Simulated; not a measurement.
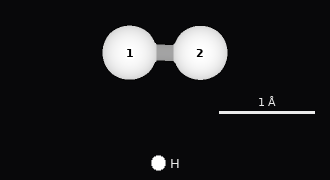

Figure 1. The starting structure (ball-and-stick view, seen on its broad side; atoms are numbered from 1 in the order of the input). Bond lengths as drawn: H–H 0.75 Å.

## Geometry relaxation, with input and output: H$_{2}$

H$_{2}$, computed with RKS PBE0-D4/def2-TZVP.

Figures and captions count atoms from 1; the log counts them from 0 in places.

Input file
```yaml
crystal:
  periodic: [false, false, false]
  atoms:
    - {symbol: H, position_ang: [0.110207, -2.833039, -0.251826]}
    - {symbol: H, position_ang: [-0.526019, -2.955157, -0.622625]}
basis:
  gaussian: {orbitals: def2-TZVP}
hamiltonian: {xc: pbe0, dispersion: d4}
relax: {f_tol: 0.005, max_steps: 200}
```

Machine: 4 threads of Arm Neoverse V1, 23 GiB of memory available, shared host.

Command:
```bash
dft run in.yaml --threads 4 --pin off --events-out ev --progress --plain --max-ram 9574MiB
```

Output
```
Functional definition: PBE0
  name "PBE0"
  cite "Adamo & Barone, J. Chem. Phys. 110, 6158 (1999) doi:10.1063/1.478522"
  cite "Perdew, Burke & Ernzerhof, Phys. Rev. Lett. 77, 3865 (1996) doi:10.1103/PhysRevLett.77.3865"
  parent pbe
  parameter a = 0.25
  parameter kappa = 0.804
  parameter beta = 0.06672455060314922
  exchange = (1 - a)*pbe_x(kappa = kappa, mu = beta*pi^2/3) + a*exact_x
  correlation = pbe_c(beta = beta)
88 factors; their error is unknown
mean field evaluation 1: about -31.7044 eV, gradient 5.1e0 eV
mean field evaluation 2: about -31.7888 eV, gradient 7.4e-1 eV
mean field evaluation 4: about -31.7886 eV, gradient 6.0e-2 eV
mean field evaluation 8: about -31.7887 eV, gradient 1.7e-5 eV
mean field -31.78865064 eV, -1.1682113639 hartree, gradient 1.7e-5 eV, S^2 0.000000; 0 other end points of the search recorded, 0 dependent functions left out
the calculation of the forces begins
reference -31.78866650 eV, -1.1682119469 hartree; 1, 1 occupied and 11, 11 virtual orbitals, 88 factors
relax step   1: F+E_penalty+E_count = -31.79025729 eV  Δ(F+E_penalty+E_count) = +0.000e0 eV  max|allowed force component| = 1.026e-2 eV/Å  Δτ_max = 0.0000 Å  (15 SCF iters, accepted)
these checks for a lower state are left out or cut short: starts, cluster_reference, orbital_swaps, neighbouring_geometries, increment
88 factors; their error is unknown
mean field -31.78865276 eV, -1.1682114416 hartree, gradient 1.4e-5 eV, S^2 0.000000; 0 other end points of the search recorded, 0 dependent functions left out
the calculation of the forces begins
reference -31.78866862 eV, -1.1682120246 hartree; 1, 1 occupied and 11, 11 virtual orbitals, 88 factors
relax step   2: F+E_penalty+E_count = -31.79025930 eV  Δ(F+E_penalty+E_count) = -2.008e-6 eV  max|allowed force component| = 2.655e-4 eV/Å  Δτ_max = 0.0002 Å  (11 SCF iters, accepted)
88 factors; their error is unknown
mean field evaluation 16: about -31.7887 eV, gradient 1.4e-5 eV
mean field -31.78865275 eV, -1.1682114416 hartree, gradient 1.4e-5 eV, S^2 0.000000; 1 other end points of the search recorded, 0 dependent functions left out
the calculation of the forces begins
reference -31.78866862 eV, -1.1682120246 hartree; 1, 1 occupied and 11, 11 virtual orbitals, 88 factors
Total energy: -31.79027516 eV, -1.1682710639 hartree
Atom 0 at     0.110068    -2.833066    -0.251907 Å, force    -0.000266    -0.000051    -0.000155 eV/Å
Atom 1 at    -0.525880    -2.955130    -0.622544 Å, force     0.000266     0.000051     0.000155 eV/Å
Dipole moment:    -0.000000    -0.000000    -0.000000 e Å
```

Trajectory as extended XYZ (Å, eV, eV/Å), 2 frames, from step=1 to step=2
```
2
Properties=species:S:1:pos:R:3:forces:R:3 step=1 energy=-31.79026
H     0.1102   -2.8330   -0.2518   -0.0103  -0.0020  -0.0060
H    -0.5260   -2.9552   -0.6226    0.0103   0.0020   0.0060
2
Properties=species:S:1:pos:R:3:forces:R:3 step=2 energy=-31.79026
H     0.1101   -2.8331   -0.2519   -0.0003  -0.0001  -0.0002
H    -0.5259   -2.9551   -0.6225    0.0003   0.0001   0.0002
```

Results in brief

- outcome: converged
- total energy: −31.7903 eV
- mean-field energy: −31.7887 eV
- dispersion energy: −0.0016 eV
- SCF solution under orbital rotations: stable
- largest force (length of the vector) at the end: under 0.001 eV/Å
- dipole moment: 0.00 D
- peak memory: 0.51 GiB
